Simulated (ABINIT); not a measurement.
# A GW chain in ABINIT: NbAgO3 (Pm-3m), part 2 of 3

How does a plane-wave GW calculation on NbAgO3 (Pm-3m) run from the first input to the gap?

ABINIT 10.8.3; LDA and many-body steps on it, plane waves. Known limits of the many-body steps: not at the basis limit; d shell near the gap, gap tends to lie low; no spin-orbit coupling; coarse k mesh.

So far. Step 2 (Ground state): The gap is indirect, with the least direct gap 0.20 eV higher.

## Step 3: Bands along the symmetry lines

Level of this step: DFT, LDA, plane waves, norm-conserving pseudopotentials (ABINIT).

The cheap functional maps the bands first; the places of the edges decide which points the dearer methods must see.

File run.abi:

```
acell 3*1.0 Angstrom
rprim 
  4.023986000000 0.000000000000 0.000000000000
  0.000000000000 4.023986000000 0.000000000000
  0.000000000000 0.000000000000 4.023986000000
ntypat 3
znucl 41 47 8
natom 5
typat 1 2 3 3 3
xred 
  0.000000000000 0.000000000000 0.000000000000
  0.500000000000 0.500000000000 0.500000000000
  0.500000000000 0.000000000000 0.000000000000
  0.000000000000 0.500000000000 0.000000000000
  0.000000000000 0.000000000000 0.500000000000
pp_dirpath "pseudos"
pseudos "Nb.upf, Ag.upf, O.upf"
ecut 39
iscf -2
irdden 1
kptopt 0
nkpt 50
kpt 
  0.00000000 0.00000000 0.00000000
  0.00000000 0.06250000 0.00000000
  0.00000000 0.12500000 0.00000000
  0.00000000 0.18750000 0.00000000
  0.00000000 0.25000000 0.00000000
  0.00000000 0.31250000 0.00000000
  0.00000000 0.37500000 0.00000000
  0.00000000 0.43750000 0.00000000
  0.00000000 0.50000000 0.00000000
  0.06250000 0.50000000 0.00000000
  0.12500000 0.50000000 0.00000000
  0.18750000 0.50000000 0.00000000
  0.25000000 0.50000000 0.00000000
  0.31250000 0.50000000 0.00000000
  0.37500000 0.50000000 0.00000000
  0.43750000 0.50000000 0.00000000
  0.50000000 0.50000000 0.00000000
  0.43750000 0.43750000 0.00000000
  0.37500000 0.37500000 0.00000000
  0.31250000 0.31250000 0.00000000
  0.25000000 0.25000000 0.00000000
  0.18750000 0.18750000 0.00000000
  0.12500000 0.12500000 0.00000000
  0.06250000 0.06250000 0.00000000
  0.00000000 0.00000000 0.00000000
  0.06250000 0.06250000 0.06250000
  0.12500000 0.12500000 0.12500000
  0.18750000 0.18750000 0.18750000
  0.25000000 0.25000000 0.25000000
  0.31250000 0.31250000 0.31250000
  0.37500000 0.37500000 0.37500000
  0.43750000 0.43750000 0.43750000
  0.50000000 0.50000000 0.50000000
  0.43750000 0.50000000 0.43750000
  0.37500000 0.50000000 0.37500000
  0.31250000 0.50000000 0.31250000
  0.25000000 0.50000000 0.25000000
  0.18750000 0.50000000 0.18750000
  0.12500000 0.50000000 0.12500000
  0.06250000 0.50000000 0.06250000
  0.00000000 0.50000000 0.00000000
  0.50000000 0.50000000 0.50000000
  0.50000000 0.50000000 0.43750000
  0.50000000 0.50000000 0.37500000
  0.50000000 0.50000000 0.31250000
  0.50000000 0.50000000 0.25000000
  0.50000000 0.50000000 0.18750000
  0.50000000 0.50000000 0.12500000
  0.50000000 0.50000000 0.06250000
  0.50000000 0.50000000 0.00000000
istwfk *1
nband 32
nbdbuf 2
tolwfr 1e-08
nstep 40
prtwf 0
prtvol 0
indata_prefix "in"
outdata_prefix "out"
tmpdata_prefix "tmp"
```

Started as:

```console
> OMP_NUM_THREADS=1 mpirun -n 4 abinit run.abi > log
```

Numbers of over 12 decimals in the logs are rounded to 6 here.

Log:

```text
.Version 10.8.3 of ABINIT. v10.8.2 released Aug 2026.

 Symmetries : space group Pm -3 m (#221); Bravais cP (primitive cubic)
[... echo of the input left out ...]
== DATASET  1 ==================================================================
-   mpi_nproc: 4, omp_nthreads: 1 (-1 if OMP is not activated)

--- !DatasetInfo
iteration_state: {dtset: 1, }
dimensions: {natom: 5, nkpt: 50, mband: 32, nsppol: 1, nspinor: 1, nspden: 1, mpw: 5148, }
cutoff_energies: {ecut:  39.0, pawecutdg:  -1.0, }
electrons: {nelect:   5.00000000E+01, charge:   0.00000000E+00, occopt:   1.00000000E+00, tsmear:   1.00000000E-02, }

 Real(R)+Recip(G) space primitive vectors, cartesian coordinates (Bohr,Bohr^-1):
 R(1)=  7.6042315  0.0000000  0.0000000  G(1)=  0.1315057  0.0000000  0.0000000
 R(2)=  0.0000000  7.6042315  0.0000000  G(2)=  0.0000000  0.1315057  0.0000000
 R(3)=  0.0000000  0.0000000  7.6042315  G(3)=  0.0000000  0.0000000  0.1315057
 Unit cell volume ucvol=  4.3970964E+02 bohr^3
 Angles (23,13,12)=  9.00000000E+01  9.00000000E+01  9.00000000E+01 degrees

 getcut: wavevector=  0.0000  0.0000  0.0000  ngfft=  45  45  45
         ecut(hartree)=     39.000   => boxcut(ratio)=   2.05826

--- Pseudopotential description ------------------------------------------------
- Nb Generated using ONCVPSP code by D. R. Hamann
- 41.00000  13.00000  180309                  znucl, zion, pspdat
12 -1012 2 -1 1640                            pspcod,pspxc,lmax,lloc,mmax
     nproj     2     2     2
  pspatm : epsatm=   15.61732872
         --- l  ekb(1:nproj) -->
             0   12.968753    1.356713
             1    7.783501    0.786085
             2    3.475994    1.080394
 pspatm: atomic psp has been read  and splines computed

- Ag Generated using ONCVPSP code by D. R. Hamann
- 47.00000  19.00000  180309                  znucl, zion, pspdat
12 -1012 2 -1 1484                            pspcod,pspxc,lmax,lloc,mmax
     nproj     2     2     2
  pspatm : epsatm=   27.75151743
         --- l  ekb(1:nproj) -->
[...]
pspatm: atomic psp has been read  and splines computed

- O Generated using ONCVPSP code by D. R. Hamann
-  8.00000   6.00000  201201                  znucl, zion, pspdat
12 -1012 2 -1 926                             pspcod,pspxc,lmax,lloc,mmax
     nproj     2     2     1
  pspatm : epsatm=    6.27558587
         --- l  ekb(1:nproj) -->
[...]
2   -1.033686
 pspatm: atomic psp has been read  and splines computed

--------------------------------------------------------------------------------

================================================================================
 prteigrs : about to open file out_EIG
 Non-SCF case, kpt    1 (  0.00000  0.00000  0.00000), residuals and eigenvalues=
  3.15E-09  8.75E-09  1.01E-09  1.73E-09  3.53E-09  1.18E-09  1.96E-09  4.37E-09
[...]
Non-SCF case, kpt   49 (  0.50000  0.50000  0.06250), residuals and eigenvalues=
[...]
5.0960E-01  5.0960E-01
 Non-SCF case, kpt   50 (  0.50000  0.50000  0.00000), residuals and eigenvalues=
[...]
1.4596E-01  1.5728E-01  1.6389E-01  1.6632E-01  1.9118E-01  1.9118E-01
  2.1416E-01  3.5370E-01  3.5370E-01  3.8152E-01  4.0688E-01  4.4597E-01
  5.0773E-01  5.0773E-01

--- !ResultsGS
iteration_state: {dtset: 1, }
comment   : Summary of ground state results
lattice_vectors:
- [  7.6042315,   0.0000000,   0.0000000, ]
- [  0.0000000,   7.6042315,   0.0000000, ]
- [  0.0000000,   0.0000000,   7.6042315, ]
lattice_lengths: [   7.60423,    7.60423,    7.60423, ]
lattice_angles: [ 90.000,  90.000,  90.000, ] # degrees, (23, 13, 12)
lattice_volume:   4.3970964E+02
convergence: {deltae:  0.000E+00, res2:  0.000E+00, residm:  9.967E-09, diffor:  0.000E+00, }
etotal    :  -2.66940810E+02
entropy   :   0.00000000E+00
fermie    :   2.14156995E-01
cartesian_stress_tensor: null
pressure_GPa: null
xred      :
- [  0.0000E+00,   0.0000E+00,   0.0000E+00, Nb]
- [  5.0000E-01,   5.0000E-01,   5.0000E-01, Ag]
- [  5.0000E-01,   0.0000E+00,   0.0000E+00,  O]
- [  0.0000E+00,   5.0000E-01,   0.0000E+00,  O]
- [  0.0000E+00,   0.0000E+00,   5.0000E-01,  O]
cartesian_forces: null
force_length_stats: {min: null, max: null, mean: null, }

 Integrated electronic density in atomic spheres:
 ------------------------------------------------
 Atom  Sphere_radius  Integrated_density
[...]
================================================================================

 ----iterations are completed or convergence reached----

 Mean square residual over all n,k,spin=   53.223E-10; max=  99.675E-10
 reduced coordinates (array xred) for    5 atoms
[...]
0.000000000000      0.500000000000      0.000000000000
       0.000000000000      0.000000000000      0.500000000000

 cartesian coordinates (angstrom) at end:
    1      0.000000     0.000000     0.000000
    2      2.011993     2.011993     2.011993
    3      2.011993     0.000000     0.000000
    4      0.000000     2.011993     0.000000
    5      0.000000     0.000000     2.011993
 length scales=  1.889726125908  1.889726125908  1.889726125908 bohr
              =  1.000000000000  1.000000000000  1.000000000000 angstroms
 prteigrs : about to open file out_EIG
 Eigenvalues (hartree) for nkpt=  50  k points:
 kpt#   1, nband= 32, wtk=  1.00000, kpt=  0.0000  0.0000  0.0000 (reduced coord)
[...]
kpt#   2, nband= 32, wtk=  1.00000, kpt=  0.0000  0.0625  0.0000 (reduced coord)
[...]
kpt#   3, nband= 32, wtk=  1.00000, kpt=  0.0000  0.1250  0.0000 (reduced coord)
[...]
kpt#  49, nband= 32, wtk=  1.00000, kpt=  0.5000  0.5000  0.0625 (reduced coord)
[...]
kpt#  50, nband= 32, wtk=  1.00000, kpt=  0.5000  0.5000  0.0000 (reduced coord)
[...]
0.13262    0.13262    0.14596    0.15728    0.16389    0.16632    0.19118    0.19118
   0.21416    0.35370    0.35370    0.38152    0.40688    0.44597    0.50773    0.50773

== END DATASET(S) ==============================================================
================================================================================

 -outvars: echo values of variables after computation  --------
            nband          32
             nkpt          50
          spgroup         221
 [... the other variables as echoed above ...]

 Calculation completed.
```

Elapsed: 90 s, on 4 MPI ranks of Arm Neoverse N1, shared host; peak memory 0.39 GiB.

This step gave:

| Quantity | Value |
| --- | --- |
| gap | 1.309 eV |
| k of the valence top | 0.5, 0.5, 0 |
| k of the conduction bottom | 0, 0.5, 0 |
| least direct gap | 1.513 eV |

The gap is 1.309 eV, as in the run before at this level.

Electronic bands along the path, in eV, zero at the top of the highest filled band:

```
    point  band 22  band 23  band 24  band 25  band 26  band 27  band 28  band 29
        Γ    -1.34    -1.10    -1.10    -1.10     1.46     1.46     1.46     1.50
        X    -1.39    -0.27    -0.20    -0.20     1.31     3.77     3.77     4.63
        M    -1.30    -0.63    -0.63     0.00     3.80     3.80     4.55     5.24
        Γ    -1.34    -1.10    -1.10    -1.10     1.46     1.46     1.46     1.50
        R    -1.30    -0.30    -0.30    -0.30     3.14     4.85     4.85     4.85
        X    -1.39    -0.27    -0.20    -0.20     1.31     3.77     3.77     4.63
jump to R    -1.30    -0.30    -0.30    -0.30     3.14     4.85     4.85     4.85
        M    -1.30    -0.63    -0.63     0.00     3.80     3.80     4.55     5.24
```

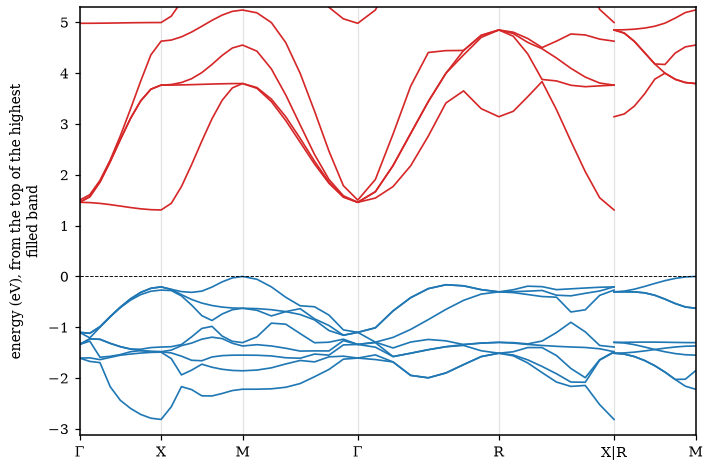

Electronic bands along the path; lines of filled and empty bands in two colours.

## Step 4: Empty states on the mesh, 2×2×2 mesh, 74 bands

The sums over transitions need many empty states on a uniform mesh; this step solves for them.

File run.abi:

```
acell 3*1.0 Angstrom
rprim 
  4.023986000000 0.000000000000 0.000000000000
  0.000000000000 4.023986000000 0.000000000000
  0.000000000000 0.000000000000 4.023986000000
ntypat 3
znucl 41 47 8
natom 5
typat 1 2 3 3 3
xred 
  0.000000000000 0.000000000000 0.000000000000
  0.500000000000 0.500000000000 0.500000000000
  0.500000000000 0.000000000000 0.000000000000
  0.000000000000 0.500000000000 0.000000000000
  0.000000000000 0.000000000000 0.500000000000
pp_dirpath "pseudos"
pseudos "Nb.upf, Ag.upf, O.upf"
ecut 39
ngkpt 2 2 2
nshiftk 1
shiftk 0 0 0
kptopt 1
chksymbreak 0
iscf -2
irdden 1
istwfk *1
nband 74
nbdbuf 6
tolwfr 1e-09
nstep 60
prtvol 0
indata_prefix "in"
outdata_prefix "out"
tmpdata_prefix "tmp"
```

Log:

```text
.Version 10.8.3 of ABINIT. v10.8.2 released Aug 2026.

 Symmetries : space group Pm -3 m (#221); Bravais cP (primitive cubic)
[... echo of the input left out ...]
== DATASET  1 ==================================================================
-   mpi_nproc: 4, omp_nthreads: 1 (-1 if OMP is not activated)

--- !DatasetInfo
iteration_state: {dtset: 1, }
dimensions: {natom: 5, nkpt: 4, mband: 74, nsppol: 1, nspinor: 1, nspden: 1, mpw: 5137, }
cutoff_energies: {ecut:  39.0, pawecutdg:  -1.0, }
electrons: {nelect:   5.00000000E+01, charge:   0.00000000E+00, occopt:   1.00000000E+00, tsmear:   1.00000000E-02, }

 Real(R)+Recip(G) space primitive vectors, cartesian coordinates (Bohr,Bohr^-1):
 R(1)=  7.6042315  0.0000000  0.0000000  G(1)=  0.1315057  0.0000000  0.0000000
 R(2)=  0.0000000  7.6042315  0.0000000  G(2)=  0.0000000  0.1315057  0.0000000
 R(3)=  0.0000000  0.0000000  7.6042315  G(3)=  0.0000000  0.0000000  0.1315057
 Unit cell volume ucvol=  4.3970964E+02 bohr^3
 Angles (23,13,12)=  9.00000000E+01  9.00000000E+01  9.00000000E+01 degrees

 getcut: wavevector=  0.0000  0.0000  0.0000  ngfft=  45  45  45
         ecut(hartree)=     39.000   => boxcut(ratio)=   2.05826

--- Pseudopotential description ------------------------------------------------
- Nb Generated using ONCVPSP code by D. R. Hamann
- 41.00000  13.00000  180309                  znucl, zion, pspdat
12 -1012 2 -1 1640                            pspcod,pspxc,lmax,lloc,mmax
     nproj     2     2     2
  pspatm : epsatm=   15.61732872
         --- l  ekb(1:nproj) -->
             0   12.968753    1.356713
             1    7.783501    0.786085
             2    3.475994    1.080394
 pspatm: atomic psp has been read  and splines computed

- Ag Generated using ONCVPSP code by D. R. Hamann
- 47.00000  19.00000  180309                  znucl, zion, pspdat
12 -1012 2 -1 1484                            pspcod,pspxc,lmax,lloc,mmax
     nproj     2     2     2
  pspatm : epsatm=   27.75151743
         --- l  ekb(1:nproj) -->
[...]
pspatm: atomic psp has been read  and splines computed

- O Generated using ONCVPSP code by D. R. Hamann
-  8.00000   6.00000  201201                  znucl, zion, pspdat
12 -1012 2 -1 926                             pspcod,pspxc,lmax,lloc,mmax
     nproj     2     2     1
  pspatm : epsatm=    6.27558587
         --- l  ekb(1:nproj) -->
[...]
2   -1.033686
 pspatm: atomic psp has been read  and splines computed

--------------------------------------------------------------------------------

================================================================================
 prteigrs : about to open file out_EIG
 Non-SCF case, kpt    1 (  0.00000  0.00000  0.00000), residuals and eigenvalues=
  7.75E-10  7.81E-10  2.20E-10  6.78E-10  9.57E-10  4.03E-10  6.44E-10  7.46E-10
  2.89E-10  3.04E-10  5.14E-10  1.00E-10  3.16E-10  3.31E-10  2.35E-10  5.74E-10
  2.98E-10  4.62E-10  6.58E-10  2.45E-10  2.03E-10  4.01E-10  1.92E-10  4.12E-10
[...]
2.00E-06  8.66E-06
 -3.0516E+00 -1.8106E+00 -1.7139E+00 -1.7139E+00 -1.7139E+00 -9.3303E-01
 -9.3303E-01 -9.3303E-01 -4.1798E-01 -3.9664E-01 -3.9664E-01  1.0770E-01
  1.0770E-01  1.0770E-01  1.5233E-01  1.5233E-01  1.5515E-01  1.5515E-01
[...]
1.5340E+00  1.5340E+00  1.5340E+00  1.5350E+00  1.5350E+00  1.5874E+00
  1.5874E+00  1.5874E+00  1.6003E+00  1.6020E+00  1.7282E+00  1.7282E+00
  1.7282E+00  1.8089E+00
 prteigrs : prtvol=0 or 1, do not print more k-points.

--- !ResultsGS
iteration_state: {dtset: 1, }
comment   : Summary of ground state results
lattice_vectors:
- [  7.6042315,   0.0000000,   0.0000000, ]
- [  0.0000000,   7.6042315,   0.0000000, ]
- [  0.0000000,   0.0000000,   7.6042315, ]
lattice_lengths: [   7.60423,    7.60423,    7.60423, ]
lattice_angles: [ 90.000,  90.000,  90.000, ] # degrees, (23, 13, 12)
lattice_volume:   4.3970964E+02
convergence: {deltae:  0.000E+00, res2:  0.000E+00, residm:  9.932E-10, diffor:  0.000E+00, }
etotal    :  -2.66940810E+02
entropy   :   0.00000000E+00
fermie    :   2.14156995E-01
cartesian_stress_tensor: null
pressure_GPa: null
xred      :
- [  0.0000E+00,   0.0000E+00,   0.0000E+00, Nb]
- [  5.0000E-01,   5.0000E-01,   5.0000E-01, Ag]
- [  5.0000E-01,   0.0000E+00,   0.0000E+00,  O]
- [  0.0000E+00,   5.0000E-01,   0.0000E+00,  O]
- [  0.0000E+00,   0.0000E+00,   5.0000E-01,  O]
cartesian_forces: null
force_length_stats: {min: null, max: null, mean: null, }

 Integrated electronic density in atomic spheres:
 ------------------------------------------------
 Atom  Sphere_radius  Integrated_density
[...]
================================================================================

 ----iterations are completed or convergence reached----

 Mean square residual over all n,k,spin=   48.184E-11; max=  99.324E-11
 reduced coordinates (array xred) for    5 atoms
[...]
0.000000000000      0.500000000000      0.000000000000
       0.000000000000      0.000000000000      0.500000000000

 cartesian coordinates (angstrom) at end:
    1      0.000000     0.000000     0.000000
    2      2.011993     2.011993     2.011993
    3      2.011993     0.000000     0.000000
    4      0.000000     2.011993     0.000000
    5      0.000000     0.000000     2.011993
 length scales=  1.889726125908  1.889726125908  1.889726125908 bohr
              =  1.000000000000  1.000000000000  1.000000000000 angstroms
 prteigrs : about to open file out_EIG
 Eigenvalues (hartree) for nkpt=   4  k points:
 kpt#   1, nband= 74, wtk=  0.12500, kpt=  0.0000  0.0000  0.0000 (reduced coord)
[...]
1.40846    1.40846    1.40846    1.51957    1.53404    1.53404    1.53404    1.53504
   1.53504    1.58735    1.58735    1.58735    1.60026    1.60201    1.72824    1.72824
   1.72824    1.80890
 prteigrs : prtvol=0 or 1, do not print more k-points.

== END DATASET(S) ==============================================================
================================================================================

 -outvars: echo values of variables after computation  --------
            nband          74
             nkpt           4
          spgroup         221
 [... the other variables as echoed above ...]

 Calculation completed.
```

Run time: 19 s. Hardware: 4 MPI ranks; peak memory 0.3 GiB.

This step gave:

- gap: 1.309 eV
- k of the valence top: 0.5, 0.5, 0
- k of the conduction bottom: 0.5, 0, 0
- least direct gap: 1.513 eV
- k points computed: 4
- lowest point of the top converged band, above the valence top: 37.37 eV

On this mesh the gap is 1.309 eV.

## Step 5: Screening, 2×2×2 mesh, 68 bands, screening to 106.1 eV

The RPA dielectric matrix is built and inverted for each q.

This step: RPA screening on LDA, plane waves, norm-conserving pseudopotentials.

run.abi: that of step 4 with these lines changed.

```diff
@@ -23,10 +23,11 @@
 chksymbreak 0
-iscf -2
-irdden 1
 istwfk *1
-nband 74
-nbdbuf 6
-tolwfr 1e-09
-nstep 60
-prtvol 0
+occopt 1
+irdwfk 1
+optdriver 3
+nband 68
+ecuteps 3.9
+inclvkb 2
+awtr 1
+symchi 1
 indata_prefix "in"
```

Log:

```text
.Version 10.8.3 of ABINIT. v10.8.2 released Aug 2026.

 Symmetries : space group Pm -3 m (#221); Bravais cP (primitive cubic)
[... echo of the input left out ...]
== DATASET  1 ==================================================================
-   mpi_nproc: 4, omp_nthreads: 1 (-1 if OMP is not activated)

--- !DatasetInfo
iteration_state: {dtset: 1, }
dimensions: {natom: 5, nkpt: 4, mband: 68, nsppol: 1, nspinor: 1, nspden: 1, mpw: 5137, }
cutoff_energies: {ecut:  39.0, pawecutdg:  -1.0, }
electrons: {nelect:   5.00000000E+01, charge:   0.00000000E+00, occopt:   1.00000000E+00, tsmear:   1.00000000E-02, }

 SCREENING: Calculation of the susceptibility and dielectric matrices

 Based on a program developped by R.W. Godby, V. Olevano, G. Onida, and L. Reining.
 Incorporated in ABINIT by V. Olevano, G.-M. Rignanese, and M. Torrent.
.Using double precision arithmetic ; gwpc =  8

[... cell and pseudopotentials left out ...]
--------------------------------------------------------------------------------

 ==== K-mesh for the wavefunctions ====
 Number of points in the irreducible wedge :     4
[... list of points left out ...]
 Together with 48 symmetry operations and time-reversal symmetry
 yields     8 points in the full Brillouin Zone.

 ==== Q-mesh for the screening function ====
 Number of points in the irreducible wedge :     4
[... list of points left out ...]
 Together with 48 symmetry operations and time-reversal symmetry
 yields     8 points in the full Brillouin Zone.

 setmesh: FFT mesh size selected  =    27x   27x   27
          total number of points  =        19683

 vcoul_init : cutoff-mode = AUXILIARY_FUNCTION
 q-points for optical limit:   1
     1)      0.000010    0.000020    0.000030

- screening: taking advantage of time-reversal symmetry
- Maximum band index for partially occupied states nbvw = 25
- Remaining bands to be divided among processors   nbcw = 43
- Number of bands treated by each node ~10

 Number of electrons calculated from density =   50.0000; Expected =   50.0000
 average of density, n =  0.113711
 r_s =    1.2805
 omega_plasma =   32.5280 [eV]

 calculating chi0 at frequencies [eV] :
  1    0.000000E+00    0.000000E+00
  2    0.000000E+00    3.252802E+01

--------------------------------------------------------------------------------
  q-point number  1        q = ( 0.000000, 0.000000, 0.000000) [r.l.u.]
--------------------------------------------------------------------------------
[... chi0 elements left out ...]
 For q-point:  0.000010 0.000020 0.000030
  dielectric constant =  18.1235
  dielectric constant without local fields =  19.0408

  Average fulfillment of the sum rule on Im[epsilon] for q-point    1 :     35.89  [%]
[... wings left out ...]
  q-point number  2        q = ( 0.500000, 0.000000, 0.000000) [r.l.u.]
--------------------------------------------------------------------------------
[... chi0 elements left out ...]
  Average fulfillment of the sum rule on Im[epsilon] for q-point    2 :     45.83  [%]

 [... 2 further q-points ...]
```

Elapsed: 14 s, on 4 MPI ranks; peak memory 0.63 GiB; 57 s of CPU time.

Numbers from this step:

```
ε∞ with local fields, on this mesh, along the program's q direction : 18.12
the same without local fields                                       : 19.04
plasma frequency                                                    : 32.53 eV
plane waves in the screening matrix                                 : 171
```

Local fields lower ε∞ by 5 %. On a Γ-centred mesh this coarse the value itself is usually too large, while a short band sum pulls it down.

(Part 2 of 3 ends here.)

[Paths, hosts, dates, memory and timing lines, banners, echoed tables and standing remarks are left out of the program output.]

[Logs are printed without paths, hosts, clocks, repeated set-up lines and the standing remarks that a program may print on its own settings, such as how far it seeks lower states.]

[Runs of the session that timed out or met a known fault of the program may be left out.]

[Hosts, paths, dates, database ids (printed as entryN), source tags and the programs' standing remarks are cut or masked in the printed files.]

[G0W0 gaps are taken among the corrected bands and points alone; a level outside them can change the order at an edge.]

[Where the unnamed code stands beside ABINIT at settings called matched, ABINIT's density can come from a denser mesh and the files from another edition; pairs whose starting gaps differed by over 0.03 eV were left out, so agreement reads better than it is.]
